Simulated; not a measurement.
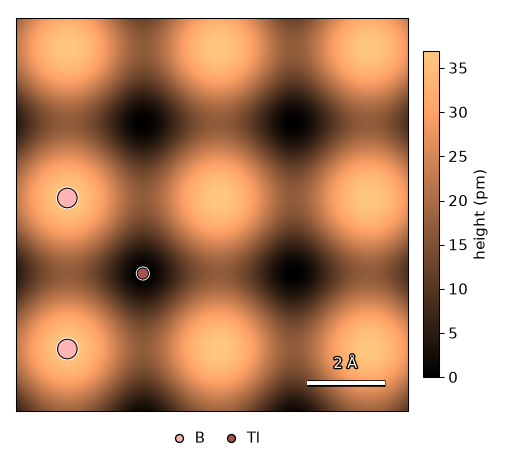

Constant-current image at a set point of 1.8 × 10⁻⁵ e/Å³ of Tl(100) (Im-3m bulk, 4 atomic planes (those closer than 0.6 Å count as one), 6 Å) with one adsorbed B per surface cell, sample bias −0.50 V. The atoms seen from above are drawn over one corner (deeper ones smaller).

Tersoff–Hamann simulation (s-wave tip); biases are sample biases. Bias windows are sharp sums over the levels of the k mesh.

The calculation used an electronic-structure code, DFT PBEsol, scalar-relativistic, plane waves, PAW. Cutoff 420 eV, 15 × 15 k-points, Gaussian smearing 0.1 eV, dipole correction. The slab is a cut without reconstruction beyond its cell, at the source's lattice constants, with its lower half held fixed and the rest relaxed. The adsorbates repeat every 3.9 Å and interact, so states at the Fermi level and the work function belong to this dense array. This isn't the element's usual hcp form. The adsorbate kept the symmetry of its starting site, so it may sit on a saddle point. No spin polarisation (the relaxation was started with spin and lost its moment; a magnetic state may still lie lower). Spin–orbit coupling is left out; with Tl it can shift levels and gaps. The run warns that the functional's potential is rough in the thin density of the vacuum, where the tip is; weak contrasts and barriers may feel it.

### Which atoms or sites appear bright, which dark, and how strong is the contrast?

The brightest spots lie over the adsorbed B atom; the darkest points are over the sites above the Tl atoms 1.8 Å below the top plane. The corrugation is 37 pm at a mean tip height of 3.5 Å.

Cost: of two timed runs behind this (inputs of 5 atoms), the shorter took 1.7 min of wall time and the longer 2.3 min, on one thread of Arm Neoverse V1. Of these: PBEsol relaxation, 2.3 min. Launch command: `dft run input.yaml --threads 1 --pin off --max-ram 2211MiB --backend cpu --events-out ev --progress --plain --runs-dir out`. The hosts were shared, and the program was a development build.
